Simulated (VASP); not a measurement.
# Bands of ZrC along high-symmetry lines, by element

ZrC (space group Fm3̄m, No. 225), a = 4.706 Å. Computed with r²SCAN in VASP (10 × 10 × 10 k-points). The size of the dots shows how much of each state lies on each element, as shares of the weight projected on atoms.

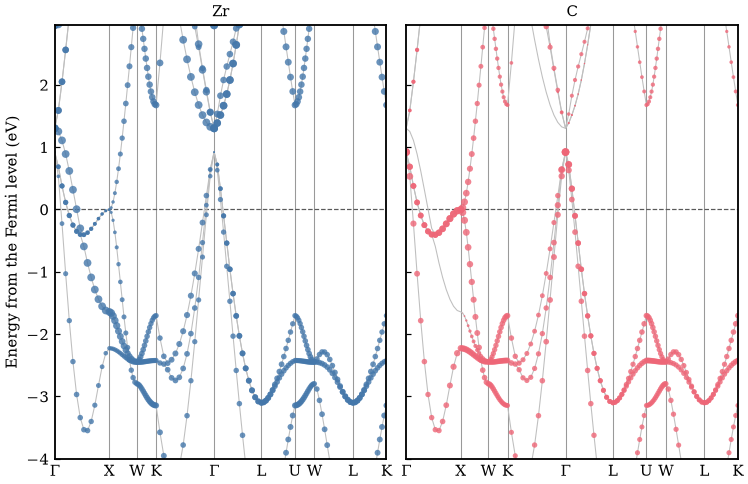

Within 0.3 eV of the Fermi level the states on these lines have 67 % of their weight on C and 33 % on Zr.

Measured cost: 3.6 min on 2 MPI ranks of AMD EPYC 7R43 (Zen 3), shared host (VASP, SCF and bands, r2SCAN+rVV10, ZrC, 2 atoms, k-mesh 10×10×10, cutoff 520 eV).
